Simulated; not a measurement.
Al₃Ga₄P₈ (charge −1): single-point calculation

Al₃Ga₄P₈ (defect cell, 15 atoms in the cell, total charge −1), computed with DFT, PBE, plane waves, PAW, spin-polarised.

The structure derives from a Materials Project entry. Figures and captions count atoms from 1; the log counts them from 0 in places.

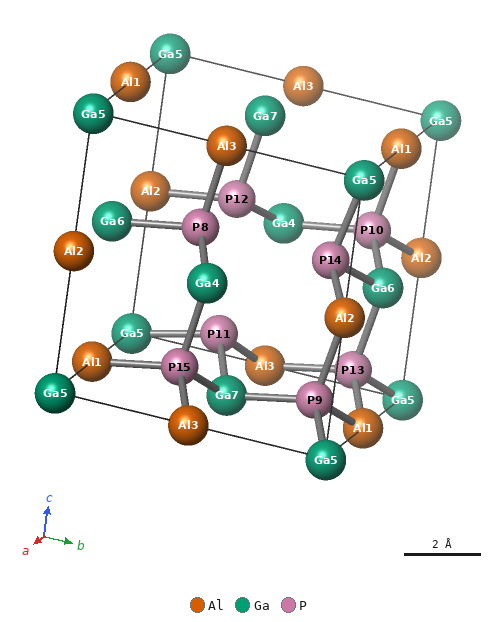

Fig. 1: The structure as given in the input (ball-and-stick view of the cell of the calculation, seen slightly off an axis; atoms are numbered from 1 in the order of the input). An atom can appear more than once, as a periodic image. Near neighbours in the periodic cell (some may lie outside the picture): Al has 4 P at 2.39 to 2.40 Å; Ga has 4 P at 2.39 to 2.42 Å; P has 1 Al at 2.39 Å and 2 Ga at 2.39 Å; P has 2 Al at 2.39 to 2.40 Å and 2 Ga at 2.42 Å.

Summary

- outcome: converged
- electrons treated: 102
- free energy: −22787.9463 eV
- Fermi energy: 5.502 eV
- gap on the k-point mesh: none (metallic)
- net moment of the cell: 1.25 μB
- integrated absolute moment: 1.28 μB
- largest force (length of the vector): 0.135 eV/Å
- hardware: 4 threads of Intel Xeon @ 2.50GHz (Skylake/Cascade Lake), 189 GiB of memory available, shared host
- wall time: 8.8 s (CPU time 29 s)
- peak memory: 0.88 GiB

Remarks

Settings chosen away from the usual ones: kpoints.mp_grid.grid set to [2, 2, 2] (from [3, 3, 3]); basis.ecutrho_ratio set to 4. These settings are looser than, or depart from, a standard set-up, so the numbers are not reference values for this system. The cell is charged and computed with a neutralising background, so its energy and pressure depend on the cell and aren't those of a real crystal.

Input
```yaml
crystal:
  lattice:
    - [3.896075143, 3.896075143, -5.5019999376]
    - [-3.896075143, 3.896075143, 5.5019999376]
    - [3.896075143, -3.896075143, 5.5019999376]
  atoms:
    - { symbol: Al, position: [0.5, 0.0, 0.0] }
    - { symbol: Al, position: [0.0, 0.0029671206, 0.5029671206] }
    - { symbol: Al, position: [0.0, 0.4970328794, -0.0029671206] }
    - { symbol: Ga, position: [0.0, 0.4947300852, 0.5052699148] }
    - { symbol: Ga, position: [0.0, 0.0052699148, -0.0052699148] }
    - { symbol: Ga, position: [0.5105398295, 0.0052699148, 0.5052699148] }
    - { symbol: Ga, position: [0.4894601705, 0.4947300852, -0.0052699148] }
    - { symbol: P, position: [0.7420076131, 0.3802696243, 0.6222772374], spin: 0.5 }
    - { symbol: P, position: [0.7506872327, 0.8747327841, 0.1254200168] }
    - { symbol: P, position: [0.2493127673, 0.8747327841, 0.6240455514] }
    - { symbol: P, position: [0.2579923869, 0.3802696243, 0.1382620111], spin: 0.5 }
    - { symbol: P, position: [0.2579923869, 0.3777227626, 0.6197303757], spin: 0.5 }
    - { symbol: P, position: [0.2493127673, 0.8745799832, 0.1252672159] }
    - { symbol: P, position: [0.7420076131, 0.8617379889, 0.6197303757], spin: 0.5 }
    - { symbol: P, position: [0.7506872327, 0.3759544486, 0.1252672159] }
  host:
    lattice:
      - [3.896075143, 0.0, 0.0]
      - [0.0, 3.896075143, 0.0]
      - [0.0, 0.0, 5.5019999376]
    atoms:
      - { symbol: Al, position: [0.5, 0.5, 0.5] }
      - { symbol: Ga, position: [0.0, 0.0, 0.0] }
      - { symbol: P, position: [0.0, 0.5, 0.2511565549] }
      - { symbol: P, position: [0.5, 0.0, 0.7488434451] }
total_charge: -1
basis:
  ecutwfc: 420
  xc_grid: 2
  ecutrho_ratio: 4
kpoints:
  mp_grid: { grid: [2, 2, 2], shift: [0.0, 0.0, 0.0] }
hamiltonian:
  xc: pbe
scf:
  occupations: { method: gaussian, width: 0.01 }
output:
  forces: true
  eigenvalues: true
magnetization:
  spin_polarized: true
```

Run as:
```bash
dft run input.yaml --threads 4 --pin off --max-ram 10240MiB --backend cpu --events-out ev --progress --plain --runs-dir out
```

Output
```
Engine: dft, x86_64-unknown-linux-gnu
Pseudopotentials: kind: paw
Pseudopotential: Al, paw, valence charge 3, recommended cutoff 420 eV (normal), Al.paw
Pseudopotential: Ga, paw, valence charge 13, recommended cutoff 420 eV (normal), Ga.paw
Pseudopotential: P, paw, valence charge 5, recommended cutoff 420 eV (normal), P.paw
Functional definition: PBE
  parameter kappa = 0.804
  parameter beta = 0.06672455060314922
  exchange = pbe_x(kappa = kappa, mu = beta*pi^2/3)
  correlation = pbe_c(beta = beta)
Crystal: 15 atoms, lattice volume = 334.068 Å³
Basis set: ecut = 420 eV, 6463 PW (Γ), exchange–correlation on 108×108×108 points (8 copies of the dense FFT grid, shifted against one another)
Bands: 67, of which v1, the nominal top of the filled ones, is band 51 counted from 1 (50 counted from 0)
Symmetry: 8 space group operations
Space group: I-4m2 (ITA 119), of the structure as read, at distance tolerance 6.9e-5 Å
Magnetic group: BNS 119.315 (UNI 975), of the structure as read, at distance tolerance 6.9e-5 Å
k-points: 4 of 8
Non-local potential: Al, projectors of the file, l = 0: 2, l = 1: 2, l = 2: 1
Non-local potential: Ga, projectors of the file, l = 0: 2, l = 1: 2, l = 2: 3, l = 3: 1
Non-local potential: P, projectors of the file, l = 0: 2, l = 1: 2, l = 2: 2
PAW form: soft (Blöchl's): semilocal exchange-correlation on the pseudo side does not see the compensation charge
PAW one-centre angular grid: Al, 110 points (default); XC on 64 Gauss nodes
PAW one-centre angular grid: Ga, 590 points (default); XC on 64 Gauss nodes
PAW one-centre angular grid: P, 110 points (default); XC on 64 Gauss nodes
Initial density: superposition of atomic densities (chi_scale 0.1, normalization cell)
Starting moments: Σ|m| = 2 μB on 4 of 15 sites
Initial wavefunctions: pseudopotential atomic-orbital guess
Functional: x = pbe(κ = 0.804, μ = 0.2195149727645171), c = pbe(β = 0.06672455060314922)
SCF iter   1: F=—  HF=-22791.295515 eV  |F-HF|=—  |Δ(HF+E_count)|=         —  Δρ=2.54e-2 (↑2.38e-2 ↓2.54e-2)  dr2=1.17e1  dr2_m=3.28e-2  M=1.250 μB ∫|m|=1.346 μB  β_m=0.30  ethr=3.10e-3  ⟨swp⟩=8.8  Hψ=2670  notcnv=0  defer=2
preconditioner: auto → Resta (q_TF=auto, 2.239 Å⁻¹)  ε∞=4.5  [insulator: Δε(μ)=0.078 eV  Ē_g=10.911 eV  σ=0.010 eV  W_gap=1.00  n_scr=58 (ndim 8)  ℏωp=20.5 eV  f_vac=0.000  D(μ)=0.00/eV (n_scr^D=0)  ε∞_Penn≈4.5]
spin=Collinear: Resta preconditioning applied to the charge; magnetization (m = ρ↑ − ρ↓) channel mixes plain (no charge-response kernel on spin).
SCF iter   2: F=—  HF=-22788.977474 eV  |F-HF|=—  |Δ(HF+E_count)|=    2.32e0  Δρ=1.64e-2 (↑1.54e-2 ↓1.64e-2)  dr2=4.44e0  dr2_m=1.82e-2  M=1.250 μB ∫|m|=1.329 μB  β_m=0.30  ethr=3.10e-3  ⟨swp⟩=3.0  Hψ=1117  notcnv=0  defer=70
spin-set hold released at iteration 2 (site moments show no strong build): the magnetisation degrees of freedom join the quasi-Newton model from the next iteration; the mixer history was kept
SCF iter   3: F=—  HF=-22787.921144 eV  |F-HF|=—  |Δ(HF+E_count)|=    1.06e0  Δρ=6.13e-3 (↑5.97e-3 ↓6.13e-3)  dr2=3.42e-1  dr2_m=1.05e-2  M=1.250 μB ∫|m|=1.312 μB  β_m=0.30  ethr=3.10e-3  ⟨swp⟩=3.0  Hψ=926  notcnv=0  defer=70
SCF iter   4: F=—  HF=-22787.907896 eV  |F-HF|=—  |Δ(HF+E_count)|=   1.32e-2  Δρ=3.09e-3 (↑3.09e-3 ↓2.84e-3)  dr2=8.43e-2  dr2_m=6.86e-3  M=1.250 μB ∫|m|=1.304 μB  β_m=0.63  ethr=3.35e-4  ⟨swp⟩=2.0  Hψ=1085  notcnv=0  defer=75
SCF iter   5: F=—  HF=-22787.942838 eV  |F-HF|=—  |Δ(HF+E_count)|=   3.49e-2  Δρ=5.31e-4 (↑5.31e-4 ↓4.82e-4)  dr2=2.97e-3  dr2_m=3.50e-4  M=1.250 μB ∫|m|=1.288 μB  β_m=0.70  ethr=8.26e-5  ⟨swp⟩=3.0  Hψ=783  notcnv=0  defer=75
SCF iter   6: F=—  HF=-22787.945435 eV  |F-HF|=—  |Δ(HF+E_count)|=   2.60e-3  Δρ=2.15e-4 (↑2.15e-4 ↓1.97e-4)  dr2=5.22e-4  dr2_m=2.81e-5  M=1.250 μB ∫|m|=1.285 μB  β_m=0.85  ethr=2.91e-6  ⟨swp⟩=3.0  Hψ=960  notcnv=0  defer=75
SCF iter   7: F=—  HF=-22787.946362 eV  |F-HF|=—  |Δ(HF+E_count)|=   9.27e-4  Δρ=5.13e-5 (↑5.13e-5 ↓5.05e-5)  dr2=5.18e-5  dr2_m=3.01e-7  M=1.250 μB ∫|m|=1.283 μB  β_m=0.91  ethr=5.12e-7  ⟨swp⟩=2.0  Hψ=922  notcnv=0  defer=75
SCF iter   8: F=—  HF=-22787.946292 eV  |F-HF|=—  |Δ(HF+E_count)|=   6.94e-5  Δρ=1.04e-5 (↑1.04e-5 ↓9.12e-6)  dr2=1.24e-6  dr2_m=7.94e-8  M=1.250 μB ∫|m|=1.283 μB  β_m=0.95  ethr=5.08e-8  ⟨swp⟩=2.1  Hψ=709  notcnv=0  defer=75
SCF iter   9: F=—  HF=-22787.946294 eV  |F-HF|=—  |Δ(HF+E_count)|=   1.62e-6  Δρ=3.30e-6 (↑3.30e-6 ↓3.25e-6)  dr2=1.62e-7  dr2_m=1.03e-8  M=1.250 μB ∫|m|=1.283 μB  β_m=0.98  ethr=1.22e-9  ⟨swp⟩=3.0  Hψ=934  notcnv=0  defer=75
SCF iter  10: F=—  HF=-22787.946294 eV  |F-HF|=—  |Δ(HF+E_count)|=   1.58e-7  Δρ=8.20e-7 (↑8.20e-7 ↓7.61e-7)  dr2=1.30e-8  dr2_m=5.67e-10  M=1.250 μB ∫|m|=1.283 μB  β_m=0.98  ethr=9.80e-11  ⟨swp⟩=24.5  Hψ=3218  notcnv=0
SCF iter  11: F=-22787.946294 eV  HF=-22787.946294 eV  |F-HF|=6.73e-10  |Δ(HF+E_count)|=   6.79e-9  Δρ=2.47e-7 (↑2.44e-7 ↓2.47e-7)  dr2=1.06e-9  dr2_m=3.62e-11  M=1.250 μB ∫|m|=1.283 μB  ethr=1.27e-11  ⟨swp⟩=3.5  Hψ=1284  notcnv=0
SCF 1 converged in 11 iterations: F = -22787.946294 eV  dr2 = 1.06e-9
  greatest PAW one-centre occupation: 0.994 electrons in one spin orbital (limit 2), on the Ga atom at site 3 (counted from 0), in its partial waves of l = 2
```

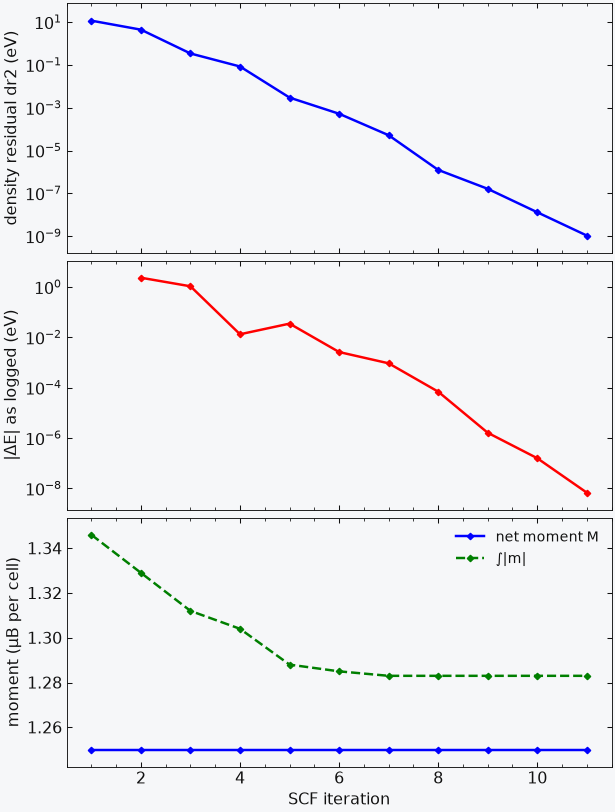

Fig. 2: Convergence of the self-consistent field: density residual dr2, size of the energy change and magnetic moment against the SCF iteration. The residual falls at every step. The net moment stays at 1.2 μB per cell.

```
SCF converged after 11 iterations
Magnetization: 1.2500 μB (51.6250 up, 50.3750 down)
Absolute magnetization: 1.2847 μB (∫|ρ↑−ρ↓|, with the PAW one-centre terms)
Spin contamination: 0.0110 ħ² per cell (⟨S²⟩ above its minimum at these occupations)
Per-site moments (μB) at R_I (Å): [(0.0005294412998074348, 0.9861977527812379), (0.002360784164810932, 0.9841597121231255), (0.002360784164810946, 0.9841597121231251), (0.004557426447931284, 0.9850127428915983), (0.0045574264479312085, 0.9850127428915983), (0.004557426447931286, 0.9850127428915982), (0.004557426447931244, 0.9850127428915978), (0.16537814295485867, 0.9841597121231251), (-0.00010931387362365444, 0.9861977527812379), (-0.00010931387362361335, 0.9861977527812379), (0.16537814295485861, 0.9841597121231254), (0.1653781429548587, 0.9841597121231255), (-0.0001093138736238793, 0.9861977527812379), (0.16537814295485845, 0.9841597121231257), (-0.00010931387362386572, 0.9861977527812382)]
Free energy (F): -22787.946294 eV
Harris-Foulkes:  -22787.946294 eV  (|F-HF|=6.73e-10)
Internal energy: -22787.946294 eV  (E = F + TS)
E sigma→0 (E₀):  -22787.946294 eV
Entropy (-TS):   -0.000000 eV (-0.000 meV/atom)
Fermi energy:    5.501935 eV
--- Per-component energies (eV) ---
  E_band       = -328.580145
  E_kinetic    = 1093.943587
  E_local      = -10544.589495  (includes V_loc(G=0)·N_el)
  E_nonlocal   = 2004.949336
  E_hartree    = 4822.558186
  E_xc         = -889.754659
  E_vxc        = -807.470562  (∫ρ·V_xc dr)
  E_paw        = -13915.189241  (= ΣΔE_a)
  E_vpaw       = -1720.529919  (= ΣTr[D̂ρ^β])
  E_aug_tail   = -0.000420  (compensation charges beyond the density's cutoff)
  E_ewald      = -5359.863590
  E_smearing   = -0.000000  (= −TS)
  E_closure    = 0.000000  (closes the sum)
  E_deformation_potential = -11.681691  (in the stress; not in F)
  Σ components = -22787.946294   (vs F -22787.946294, Δ=0.00e0)
--- Forces (eV/Å), atoms counted from 1 ---
  atom   1  Al     0.00000000     0.00000000     0.00000000
  atom   2  Al     0.00000000     0.00000000     0.05206088
  atom   3  Al     0.00000000     0.00000000    -0.05206088
  atom   4  Ga    -0.01443791     0.01443791     0.00000000
  atom   5  Ga     0.01443791    -0.01443791     0.00000000
  atom   6  Ga    -0.01443791    -0.01443791     0.00000000
  atom   7  Ga     0.01443791     0.01443791     0.00000000
  atom   8  P      0.13141259     0.00000000     0.03007264
  atom   9  P     -0.01799650     0.00000000     0.01762282
  atom  10  P      0.01799650     0.00000000     0.01762282
  atom  11  P     -0.13141259     0.00000000     0.03007264
  atom  12  P     -0.00000000    -0.13141259    -0.03007264
  atom  13  P     -0.00000000     0.01799650    -0.01762282
  atom  14  P     -0.00000000     0.13141259    -0.03007264
  atom  15  P     -0.00000000    -0.01799650    -0.01762282
  max |Σ_I F_I| component: 2.77e-16 eV/Å
--- Band table (eV; the first three rows and the last of 8) ---
  k-point 0 ↑: bands = ["-9.2598", "-9.2556", "-9.2444", "-9.2412", "-9.2412", "-9.2172", "-9.2172", "-9.1940", "-9.1884", "-9.1884", "-9.1827", "-9.1532", "-9.1531", "-9.1397", "-9.1358", "-9.1358", "-9.1303", "-9.1242", "-9.1242", "-9.1142", "-6.5308", "-4.9309", "-4.9309", "-4.6693", "-4.4557", "-4.0000", "-4.0000", "-3.9884", "-1.2383", "-0.9489", "-0.9489", "-0.6811", "-0.3958", "-0.3826", "1.6893", "2.8362", "2.8520", "2.8520", "3.1755", "3.1755", "3.1971", "4.2731", "4.2731", "4.3021", "4.3044", "4.3916", "4.7421", "4.7421", "4.7559", "5.5440", "5.6356", "5.6356", "6.7439", "6.7439", "6.9101", "6.9916", "7.0729", "7.2337", "7.2337", "7.7479", "7.8933", "7.9741", "9.4149", "9.5275", "9.5275", "9.7249", "10.0127"]
  k-point 1 ↑: bands = ["-9.2529", "-9.2512", "-9.2446", "-9.2432", "-9.2298", "-9.2240", "-9.2114", "-9.2020", "-9.1898", "-9.1877", "-9.1778", "-9.1677", "-9.1463", "-9.1436", "-9.1340", "-9.1328", "-9.1327", "-9.1315", "-9.1201", "-9.1187", "-5.9501", "-5.7729", "-4.6799", "-4.5691", "-4.4771", "-4.4558", "-4.3260", "-4.1406", "-0.6244", "-0.5310", "-0.2681", "-0.0825", "0.1058", "1.2391", "1.8197", "2.0834", "2.2295", "2.3126", "2.4144", "2.5231", "2.7822", "3.4184", "3.4512", "3.4592", "3.4747", "3.9051", "3.9766", "3.9963", "4.6512", "4.6648", "5.3435", "5.3646", "7.4859", "7.5655", "7.5840", "7.9027", "7.9401", "8.0549", "8.4140", "9.4847", "10.0129", "10.0181", "10.0440", "10.2297", "10.2440", "10.3751", "10.4585"]
  k-point 2 ↑: bands = ["-9.2480", "-9.2451", "-9.2422", "-9.2371", "-9.2288", "-9.2193", "-9.2124", "-9.2117", "-9.1877", "-9.1859", "-9.1857", "-9.1745", "-9.1418", "-9.1410", "-9.1398", "-9.1377", "-9.1276", "-9.1258", "-9.1253", "-9.1251", "-5.6670", "-5.6048", "-5.0622", "-5.0496", "-4.7991", "-4.5079", "-3.9428", "-3.9332", "-0.5182", "-0.2311", "0.0869", "0.1818", "0.7313", "1.2872", "1.9479", "1.9903", "2.0471", "2.0856", "2.1255", "2.1696", "2.5353", "2.5748", "2.9647", "3.6571", "3.8016", "3.8121", "3.8780", "3.9036", "4.1798", "4.2903", "5.0512", "5.1384", "7.7711", "7.7968", "8.3154", "8.6541", "8.8172", "8.9232", "9.4521", "9.5270", "9.7650", "9.7672", "10.5507", "10.8380", "10.9934", "11.0065", "11.1080"]
  k-point 3 ↓: bands = ["-9.2584", "-9.2476", "-9.2380", "-9.2380", "-9.2328", "-9.2129", "-9.2129", "-9.1903", "-9.1844", "-9.1844", "-9.1793", "-9.1498", "-9.1489", "-9.1365", "-9.1350", "-9.1350", "-9.1271", "-9.1224", "-9.1224", "-9.1118", "-5.7616", "-5.4004", "-4.9897", "-4.9897", "-4.6620", "-4.2699", "-3.7913", "-3.7913", "-0.9727", "0.0932", "0.0932", "0.2823", "0.9468", "1.6880", "1.7778", "1.8917", "2.1310", "2.1310", "2.1486", "2.2193", "2.6526", "2.6526", "3.2814", "3.7633", "3.7633", "3.9778", "3.9778", "3.9958", "4.3124", "4.3189", "5.4684", "5.4684", "7.6601", "7.9391", "8.5156", "8.5156", "8.9043", "8.9548", "9.8508", "9.8508", "9.9663", "9.9843", "10.1309", "10.9354", "10.9545", "10.9545", "11.0876"]
```
